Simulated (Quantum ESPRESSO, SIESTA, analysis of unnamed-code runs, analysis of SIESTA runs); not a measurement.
# Where Se_As puts its levels in AlAs (F-43m) (SIESTA), part 2 of 2

Question: at which Fermi levels does Se_As in AlAs (F-43m) change its charge? Model: a cell of 54 host atoms with 1 As taken out and 1 Se put in.

SIESTA 5.4.2; SIESTA numerical-orbital DFT, PBEsol, DZP basis, PseudoDojo 0.4.1 potentials converted to PSML; charged supercells in a uniform background, point-charge correction with alignment at far sites.

So far. Step 2 (Band edges): The gap at this level is 1.52 eV.

### 3. Relaxing each charge state

Level of this step: SIESTA numerical-orbital DFT, PBEsol, DZP basis, PseudoDojo 0.4.1 potentials converted to PSML; relaxation of all atoms of a defect supercell (SIESTA).

Each state starts from the atoms near the defect displaced at random, so that no symmetry of the ideal site is imposed. An odd electron count needs spin polarisation, and the total moment is held fixed to keep the state apart from its neighbours in spin. Charge 0 is shown in full.

File defect.fdf:

```
SystemName                      Al27As26Se
SystemLabel                     defect
NumberOfSpecies                 3
NumberOfAtoms                   54
%block ChemicalSpeciesLabel
  1   13 Al
  2   33 As
  3   34 Se
%endblock ChemicalSpeciesLabel
LatticeConstant                 1.0 Ang
%block LatticeVectors
     0.007860000     8.549952000     8.549952000
     8.549952000     0.007860000     8.549952000
     8.549952000     8.549952000     0.007860000
%endblock LatticeVectors
AtomicCoordinatesFormat         Fractional
%block AtomicCoordinatesAndAtomicSpecies
     0.000022914     0.000022914     0.000022914  1
     0.083308958     0.083308958     0.083308958  2
     0.000022914     0.000022914     0.333356247  1
     0.083308958     0.083308958     0.416642292  2
     0.000022914     0.000022914     0.666689580  1
     0.083308958     0.083308958     0.749975625  2
     0.000022914     0.333356247     0.000022914  1
     0.083308958     0.416642292     0.083308958  2
     0.000022914     0.333356247     0.333356247  1
     0.079620111     0.416907624     0.421066981  2
     0.000022914     0.333356247     0.666689580  1
     0.082895965     0.414617139     0.747525243  2
     0.000022914     0.666689580     0.000022914  1
     0.083308958     0.749975625     0.083308958  2
     0.000022914     0.666689580     0.333356247  1
     0.084681491     0.748634563     0.420533118  2
     0.000022914     0.666689580     0.666689580  1
     0.083308958     0.749975625     0.749975625  2
     0.333356247     0.000022914     0.000022914  1
     0.416642292     0.083308958     0.083308958  2
     0.333356247     0.000022914     0.333356247  1
     0.419618013     0.078539491     0.418263837  2
     0.333356247     0.000022914     0.666689580  1
     0.419201136     0.085990369     0.745512688  2
     0.333356247     0.333356247     0.000022914  1
     0.414681729     0.413049722     0.085075552  2
     0.330205928     0.331010061     0.334750791  1
     0.419886837     0.417325737     0.411889867  3
     0.329347015     0.337608551     0.666762938  1
     0.420085116     0.418989043     0.747311113  2
     0.333356247     0.666689580     0.000022914  1
     0.412058373     0.753283839     0.083085612  2
     0.331033909     0.671515152     0.330997982  1
     0.414015145     0.747832353     0.416650066  2
     0.333356247     0.666689580     0.666689580  1
     0.416642292     0.749975625     0.749975625  2
     0.666689580     0.000022914     0.000022914  1
     0.749975625     0.083308958     0.083308958  2
     0.666689580     0.000022914     0.333356247  1
     0.751908841     0.087080110     0.413824740  2
     0.666689580     0.000022914     0.666689580  1
     0.749975625     0.083308958     0.749975625  2
     0.666689580     0.333356247     0.000022914  1
     0.746847989     0.415060341     0.083339265  2
     0.666561788     0.338170311     0.331195184  1
     0.748897834     0.416567913     0.421242504  2
     0.666689580     0.333356247     0.666689580  1
     0.749975625     0.416642292     0.749975625  2
     0.666689580     0.666689580     0.000022914  1
     0.749975625     0.749975625     0.083308958  2
     0.666689580     0.666689580     0.333356247  1
     0.749975625     0.749975625     0.416642292  2
     0.666689580     0.666689580     0.666689580  1
     0.749975625     0.749975625     0.749975625  2
%endblock AtomicCoordinatesAndAtomicSpecies
%block kgrid.MonkhorstPack
    2   0   0  0.50
    0   2   0  0.50
    0   0   2  0.50
%endblock kgrid.MonkhorstPack
XC.Functional                   GGA
XC.Authors                      PBEsol
PAO.BasisSize                   DZP
PAO.EnergyShift                 0.005 Ry
Mesh.Cutoff                     300 Ry
Spin                            polarized
%block DM.InitSpin
    27   0.200
    28   0.200
    29   0.200
    33   0.200
    45   0.200
%endblock DM.InitSpin
Spin.Fix                        true
Spin.Total                      1.0
OccupationFunction              FD
ElectronicTemperature           0.01 eV
MaxSCFIterations                150
SCF.MustConverge                true
SCF.Mixer.Method                Pulay
SCF.Mixer.Weight                0.1
SCF.Mixer.History               10
SCF.DM.Tolerance                3.0e-4
SCF.H.Tolerance                 3.0e-3 eV
WriteForces                     true
Charge.Mulliken                 end
SaveRho                         true
SaveElectrostaticPotential      true
Charge.Hirshfeld                end
Charge.Voronoi                  end
MD.TypeOfRun                    Broyden
MD.Steps                        90
MD.MaxForceTol                  0.04 eV/Ang
MD.MaxDispl                     0.15 Ang
WriteCoorStep                   true
AtomCoorFormatOut               Fractional
```

The run is started by

```console
$ OMP_NUM_THREADS=1 siesta defect.fdf > defect.out
```

Log:

```text
Version         : 5.4.2

                           ***********************
                           *  WELCOME TO SIESTA  *
                           ***********************

[...]
reinit: Reading from file defect.fdf

reinit: -----------------------------------------------------------------------
reinit: System Name: Al27As26Se
reinit: -----------------------------------------------------------------------
reinit: System Label: defect
reinit: -----------------------------------------------------------------------

[...]
initatom: Reading input for the pseudopotentials and atomic orbitals ----------
Species number:   1 Atomic number:   13 Label: Al
Species number:   2 Atomic number:   33 Label: As
Species number:   3 Atomic number:   34 Label: Se

[... pseudopotential checks and orbital generation ...]

prinput: Basis input

PAO.BasisType split

%block ChemicalSpeciesLabel
    1   13 Al                      # Species index, atomic number, species label
    2   33 As                      # Species index, atomic number, species label
    3   34 Se                      # Species index, atomic number, species label
%endblock ChemicalSpeciesLabel

%block PAO.Basis                 # Define Basis set
# WARNING: This information might be incomplete!
Al                    2                    # Species label, number of l-shells
 n=3   0   2                         # n, l, Nzeta
   6.641      4.635
   1.000      1.000
 n=3   1   2 P   1                   # n, l, Nzeta, Polarization, NzetaPol
   8.738      6.223
   1.000      1.000
As                    4                    # Species label, number of l-shells
 n=4   0   2                         # n, l, Nzeta
   5.233      3.543
   1.000      1.000
 n=4   1   2                         # n, l, Nzeta
[...]
n=3   2   1                         # n, l, Nzeta
   2.743
   1.000
 n=4   2   1                         # n, l, Nzeta
   6.885
   1.000
Se                    4                    # Species label, number of l-shells
 n=4   0   2                         # n, l, Nzeta
[...]
n=4   1   2                         # n, l, Nzeta
[...]
n=3   2   1                         # n, l, Nzeta
   2.532
   1.000
 n=4   2   1                         # n, l, Nzeta
   6.317
   1.000
%endblock PAO.Basis

prinput: ----------------------------------------------------------------------

coor:   Atomic-coordinates input format  =     Fractional

[...]
siesta: System type = bulk

initatomlists: Number of atoms, orbitals, and projectors:     54   837   972

[... echo of the settings ...]

siesta: k-grid: Number of k-points = 4
siesta: k-points from Monkhorst-Pack grid
siesta: k-cutoff (effective) =    12.080 Ang
siesta: k-point supercell and displacements
siesta: k-grid:     2     0     0      0.500
siesta: k-grid:     0     2     0      0.500
siesta: k-grid:     0     0     2      0.500

diag: Algorithm                                     = D&C
diag: Absolute tolerance                            =  0.100E-15
diag: Orthogonalization factor                      =  0.100E-05

superc: Internal auxiliary supercell:     3 x     3 x     3  =      27
superc: Number of atoms, orbitals, and projectors:   1458  22599  26244

                     ====================================
                        Begin Broyden opt. move =      0
                     ====================================

[...]
superc: Internal auxiliary supercell:     3 x     3 x     3  =      27
superc: Number of atoms, orbitals, and projectors:   1458  22599  26244

outcell: Unit cell vectors (Ang):
        0.007860    8.549952    8.549952
        8.549952    0.007860    8.549952
        8.549952    8.549952    0.007860

outcell: Cell vector modules (Ang)   :   12.091461   12.091461   12.091461
outcell: Cell angles (23,13,12) (deg):     59.9392     59.9392     59.9392
outcell: Cell volume (Ang**3)        :   1248.3080
[...]
Initializing Density Matrix...

[...]
DM filled with atomic data (user-defined):

[...]
iscf     Eharris(eV)        E_KS(eV)     FreeEng(eV)     dDmax     Ef_up Ef_dn(eV) dHmax(eV)
[...]
scf:    2   -79950.509961   -79950.622404   -79950.622418  0.011036 -3.435972 -5.246400  0.844852
[...]
scf:    3   -79950.684582   -79950.673571   -79950.673575  0.008508 -3.449859 -5.238308  0.010951
[...]
scf:    4   -79950.673622   -79950.673602   -79950.673606  0.000178 -3.449673 -5.238316  0.002389
     spin moment: {S} , |S| = {        0.0        0.0    1.00000 }     1.00000

SCF Convergence by DM+H criterion
[...]
SCF cycle converged after 4 iterations

[...]
siesta: E_KS(eV) =           -79950.6736

siesta: Atomic forces (eV/Ang):
     1   -0.000273   -0.003087    0.001410
     2   -0.001337    0.000061   -0.003952
     3    0.000091   -0.001190    0.007032
     4   -0.001906   -0.001717   -0.003141
     5    0.001216    0.000383   -0.000121
     6    0.008601   -0.005309    0.003258
[...]
52    0.004333    0.003179   -0.006168
    53   -0.003002    0.003341   -0.008222
    54   -0.007602   -0.003255    0.004392
   Tot   -0.015618    0.013608    0.003889
   Max    0.036366
   Res    0.010247    sqrt( Sum f_i^2 / 3N )
   Max    0.036366    constrained

Stress tensor Voigt[x,y,z,yz,xz,xy] (kbar):        0.53        0.52        0.51        1.29        1.29        1.35
[...]
outcoor: Relaxed atomic coordinates (fractional):
    0.00000797   -0.00022942    0.00009735   1       1  Al
    0.08327084    0.08344599    0.08296052   2       2  As
    0.00068067    0.00071805    0.33265403   1       3  Al
    0.08336271    0.08329921    0.41702558   2       4  As
   -0.00001243   -0.00030477    0.66687204   1       5  Al
    0.08339653    0.08256139    0.75037079   2       6  As
   -0.00023058    0.33303257    0.00046436   1       7  Al
    0.08277778    0.41701383    0.08311152   2       8  As
    0.00059633    0.33277265    0.33260814   1       9  Al
    0.08127751    0.41756624    0.41807700   2      10  As
   -0.00103040    0.33179588    0.66808145   1      11  Al
    0.08199167    0.41716531    0.74974530   2      12  As
[...]
0.41627007    0.41745473    0.41510990   3      28  Se
[...]
0.66634636    0.66766924   -0.00028695   1      49  Al
    0.74987022    0.74986912    0.08336384   2      50  As
    0.66678396    0.66783936    0.33269513   1      51  Al
    0.74998637    0.75036202    0.41678450   2      52  As
    0.66656136    0.66692800    0.66656680   1      53  Al
    0.74942073    0.75051054    0.74994834   2      54  As

[...]
siesta: Final energy (eV):
siesta:  Band Struct. =  -13050.777943
siesta:       Kinetic =   56620.903152
siesta:       Hartree =   27792.556858
[...]
siesta:         Exch. =  -17008.101079
siesta:         Corr. =   -1074.863085
[...]
siesta:   Exch.-corr. =  -18082.964164
siesta:  Ion-electron = -112695.258027
siesta:       Ion-ion =  -33585.911421
[...]
siesta:         Total =  -79950.673602
siesta:      Fermi_up =      -3.449673
siesta:      Fermi_dn =      -5.238316

siesta: Stress tensor (static) (eV/Ang**3):
siesta:     0.000331    0.000840    0.000806
siesta:     0.000840    0.000322    0.000806
siesta:     0.000806    0.000806    0.000318

siesta: Cell volume =       1248.307959 Ang**3

siesta: Pressure (static):
siesta:                Solid            Molecule  Units
siesta:          -0.00000353         -0.00000432  Ry/Bohr**3
siesta:          -0.00032379         -0.00039663  eV/Ang**3
siesta:          -0.51877320         -0.63546353  kBar

[...]
mulliken: Qtot =      244.000

[...]
mulliken: Qtot =      243.000

Mulliken Atomic Populations:
Atom #   charge [q] valence [e]      Sz [e]  Species
     1    -0.468435    3.468435    0.021926  Al
     2     0.470254   14.529746    0.004249  As
     3    -0.443511    3.443511    0.035314  Al
     4     0.470934   14.529066    0.005265  As
     5    -0.467792    3.467792    0.021282  Al
     6     0.467771   14.532229    0.003918  As
     7    -0.444004    3.444004    0.035473  Al
     8     0.470708   14.529292    0.005248  As
     9    -0.443231    3.443231    0.029772  Al
    10     0.467103   14.532897    0.008408  As
    11    -0.462442    3.462442    0.024904  Al
    12     0.467693   14.532307    0.010610  As
[...]
28     0.392794   15.607206    0.005079  Se
[...]
49    -0.462508    3.462508    0.024420  Al
    50     0.467251   14.532749    0.004046  As
    51    -0.463361    3.463361    0.023570  Al
    52     0.458584   14.541416    0.004214  As
    53    -0.467129    3.467129    0.020975  Al
    54     0.458701   14.541299    0.003693  As
 Total     0.000000                1.000000

[...]
Job completed
```

The steps and moves of this run count from the displaced start.

Step by step:

```csv
step,energy less that of the first step (eV),largest force (eV/Å)
0,0.0000,1.1052
1,-0.1282,0.7989
2,-0.2538,0.2614
3,-0.2742,0.1291
4,-0.2839,0.0643
5,-0.2867,0.0425
```

The atoms that moved most (Å):

```csv
atom,dx,dy,dz,length
Al45,-0.074,0.070,0.034,0.107
Al29,0.022,0.072,-0.047,0.088
Al27,-0.056,-0.045,-0.037,0.081
Al33,0.032,-0.038,0.036,0.062
As34,0.017,0.029,0.039,0.052
As16,-0.009,-0.046,-0.015,0.049
As32,-0.037,0.021,0.018,0.047
As26,0.014,-0.002,0.044,0.046
```

Neighbours of Se28 at the end:

```csv
atom,distance (Å)
Al29,2.563
Al33,2.568
Al45,2.572
Al27,2.578
As26,4.019
As24,4.022
As44,4.024
As40,4.029
As16,4.030
As34,4.030
As32,4.032
As10,4.032
As12,4.040
As22,4.044
As30,4.048
As46,4.051
```

Energies on the run's own zero. States near gap, by row:

```csv
spin,k,band,energy (eV),filled by count
up,0,240,-5.913,1
up,0,241,-5.911,1
up,0,242,-5.528,1
up,0,243,-5.527,1
up,0,244,-3.545,1
up,0,245,-3.349,0
up,0,246,-3.346,0
up,0,247,-3.242,0
up,0,248,-3.064,0
up,1,240,-6.035,1
up,1,241,-5.922,1
up,1,242,-5.83,1
up,1,243,-5.649,1
up,1,244,-3.713,1
up,1,245,-3.071,0
up,1,246,-2.953,0
up,1,247,-2.845,0
up,1,248,-2.735,0
down,0,239,-6.058,1
down,0,240,-5.907,1
down,0,241,-5.906,1
down,0,242,-5.523,1
down,0,243,-5.522,1
down,0,244,-3.448,0
down,0,245,-3.279,0
down,0,246,-3.276,0
down,0,247,-3.184,0
down,1,239,-6.068,1
down,1,240,-6.029,1
down,1,241,-5.916,1
down,1,242,-5.824,1
down,1,243,-5.644,1
down,1,244,-3.629,0
down,1,245,-3.001,0
down,1,246,-2.892,0
down,1,247,-2.792,0
```

The states that were run, at 2×2×2 shifted by half a step, on 1 MPI rank of Arm Neoverse V1, shared host:

```csv
charge,moment (μB),outcome,structures computed,largest displacement of a host atom from its site (Å),lowest empty less highest filled level (eV)
+1,0,converged,6,0.12,1.86
−1,0,converged,6,0.13,0.17
0,1,converged,6,0.12,-0.08
```

At charge 0 filled and empty levels, counted over both spins and all k-points, touch or overlap: the last carrier shares a level or a band, or the held moment keeps an electron of one spin above an empty level of the other.

Against the host's sites the lattice moves most at charge −1 (0.13 Å); the smallest move among the states is 0.12 Å.

### 4. Corrections and levels

A charged cell interacts with its images and the background. The point-charge term, screened by the static dielectric constant, takes that out, and the potential far from the defect is aligned with the host's. Chemical potentials: Al (fcc), As (grey arsenic (A7)) and Se (trigonal (grey) selenium), run alike.

By state, in eV; the first energy still holds the atoms taken out or put in:

```csv
charge,moment (μB),"energy over the host, electrons at the valence top",point-charge term,potential shift at far sites,its spread,correction
−1,0,-410.463,0.153,0.082,0.019,0.072
0,1,-412.260,0.000,-,-,0.000
+1,0,-414.036,0.153,0.005,0.011,0.158
```

Potentials at atomic sites for charge −1, some of the atoms; distances and the model charge refer to the site on which the defect was built:

```csv
atom,distance from that site (Å),potential less the host's (eV),point-charge model (eV)
Al29,2.549,-0.183,0.155
As40,4.022,-0.059,0.009
As26,4.035,-0.056,0.009
As32,4.047,-0.056,0.008
Al31,4.726,0.017,-0.023
Al35,4.734,0.017,-0.023
As38,5.700,0.015,-0.052
Al7,6.202,0.047,-0.043
As48,6.968,0.008,-0.052
As36,6.973,0.008,-0.052
Al1,7.397,0.052,-0.063
```

Over the charge states the far sites scatter by a standard deviation of up to 0.02 eV about the model once its mean shift is taken off, which is the uncertainty of the alignment.

Limit set by the element alone; other compounds of these elements are not counted. Chemical potentials from the elements' reference states: Al 0.00 eV, As -1.01 eV, Se 0.00 eV. Formation energies (Al-rich), with the Fermi level at the valence top and at the conduction bottom (gap 1.52 eV):

```csv
charge,at valence top (eV),at conduction bottom (eV),correction included (eV)
+1,-2.18,-0.67,0.16
0,-0.57,-0.57,0.00
−1,1.30,-0.21,0.07
```

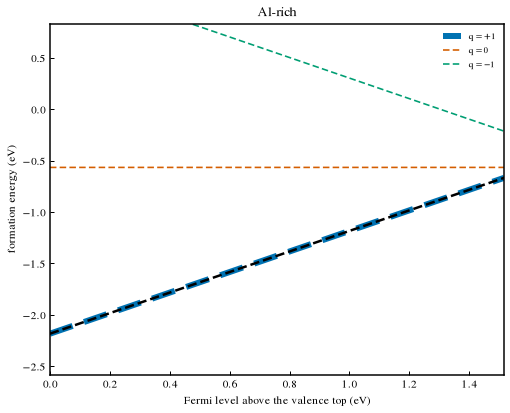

Formation energy against Fermi level; the thick line follows the lowest charge state.

Limit set by the element alone; other compounds of these elements are not counted. Chemical potentials from the elements' reference states: As 0.00 eV, Al -1.01 eV, Se 0.00 eV. Formation energy by charge state (As-rich; gap 1.52 eV):

```csv
charge,at valence top (eV),at conduction bottom (eV),correction included (eV)
+1,-1.18,0.34,0.16
0,0.44,0.44,0.00
−1,2.31,0.79,0.07
```

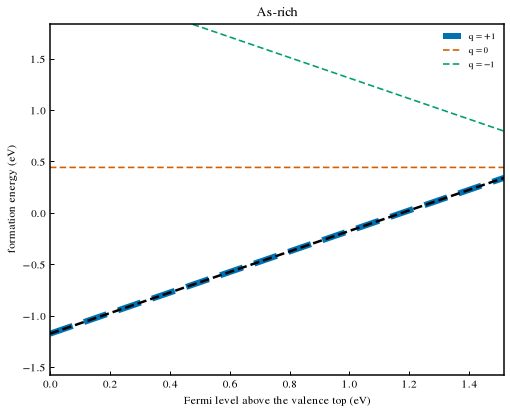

Formation energy against Fermi level; the thick line follows the lowest charge state.

So at this level: (+1/0) at 1.62 eV (1.78 without the correction) and (0/−1) at 1.87 eV (1.80 without the correction), in a gap of 1.52 eV. (+1/0) and (0/−1) lie outside the gap, so the charge beyond is not the lowest at any Fermi level in the gap, within the error of the correction. At charge 0, 23 % of the majority spin lies within 4 Å of the centre, against 15 % for an even spread, which points to a carrier spread as in a band; the levels next to it are then no levels of a bound state.

Charge transition levels, in eV, zero at the valence-band top of the host:

```csv
,conduction bottom,valence top
Se_As,1.52,0.00
```

```csv
,level,energy (eV)
Se_As,(+1/0),1.62
Se_As,(0/−1),1.87
```

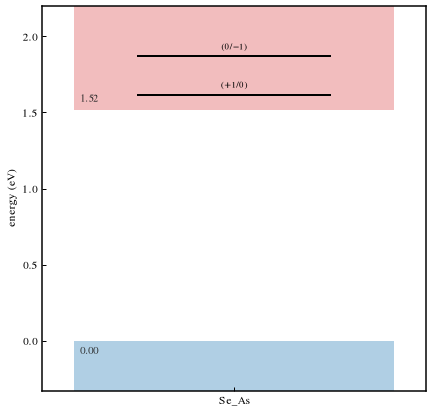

Charge transition levels. Shaded: valence and conduction bands.

### 5. Results

| Property | Result |
| --- | --- |
| gap of the host (SIESTA, PBEsol) | 1.52 eV |
| level (plus 1/0), SIESTA, PBEsol, DZP, 2×2×2 | 1.62 eV above the valence top, near a band edge before or after the correction |

**Reading.** At the level trusted most (SIESTA, PBEsol, DZP, 2×2×2) no transition falls inside the gap of 1.52 eV: charge +1 is lowest across it. Of the charges placed (−1, 0 and +1), +1 is the lowest from 0.02 eV above the valence top to 0.02 eV below the conduction bottom, a gap of 1.52 eV. (+1/0) and (0/−1) reach a band edge before or after the correction; the carrier may then sit in a band, where the point-charge correction doesn't apply and the value depends on how these k-points fill the band, which is not corrected here. Only the charges −1, 0 and +1 were placed; others may be stable too. Compounds of Se with the host's elements are not counted; they lower the chemical potential of the dopant and raise these formation energies. Limits: PBEsol makes the gap too small and tends to spread out bound carriers.

[Logs are printed without paths, hosts, clocks, repeated set-up lines and the standing remarks that a program may print on its own settings, such as how far it seeks lower states.]

[Hosts, paths, dates, database ids (printed as entryN), source tags and the programs' standing remarks are cut or masked in the printed files.]

[For some hosts the program warned that the k-mesh of the response run may be too coarse for force constants and the static dielectric constant; such warnings are not shown here.]

[Charge tables in the logs are Mulliken or Hirshfeld populations, whose sizes and signs can differ; where basis functions stand at a vacancy, SIESTA counts their charge against the missing atom's valence.]

[In relaxation paths of CP2K, step 0 can be the structure after the first move, since the trajectory file begins there, and the last row can be the final structure solved once more.]

[This study's Quantum ESPRESSO runs used version 7.5.]
